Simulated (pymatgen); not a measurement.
# SiO₂: powder lines when the lattice is scaled

SiO₂ (space group Pnnm, No. 58), a = 7.418 Å, b = 14.068 Å and c = 18.715 Å. Kinematic patterns for Mo Kα radiation (0.7107 Å), computed for this cell and for copies with all axes scaled by −1.0 % and +2.0 %.

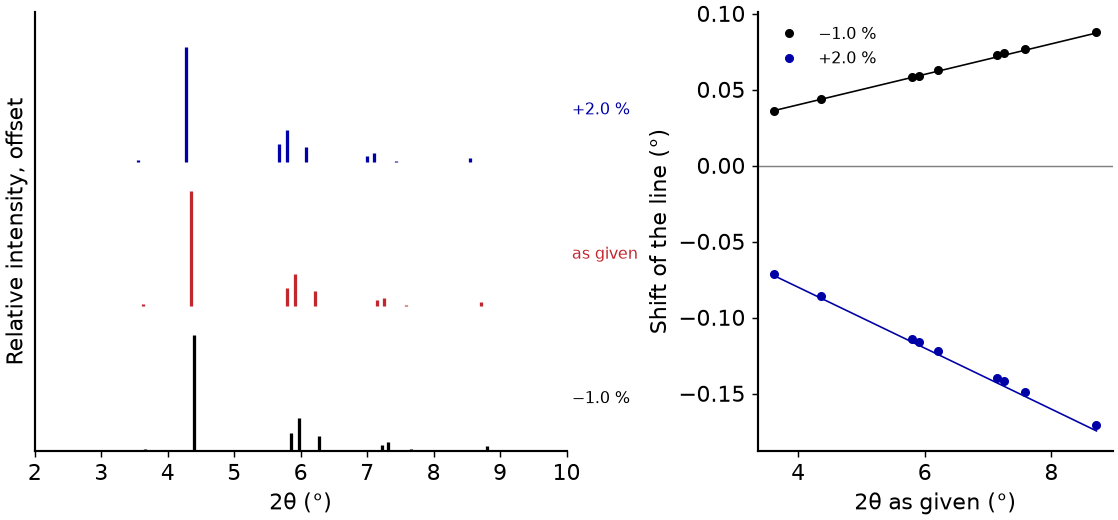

When every axis grows by 2.0 %, (011) at 3.62° moves by −0.07° and (004) at 8.71° by −0.17°. Differentiating Bragg's law gives Δ(2θ) = −2 tan θ · Δd/d (the curves on the right), so the same strain shifts lines at high angles most. That's why lattice constants are best taken from them. This is not the usual form of SiO₂, which has the space group P3₁21.

Measured cost of the runs behind these results (pymatgen, X-ray powder pattern, SiO2): 3 runs, 2.5 to 2.7 s each, on 1 thread of Arm Neoverse N1, shared host.
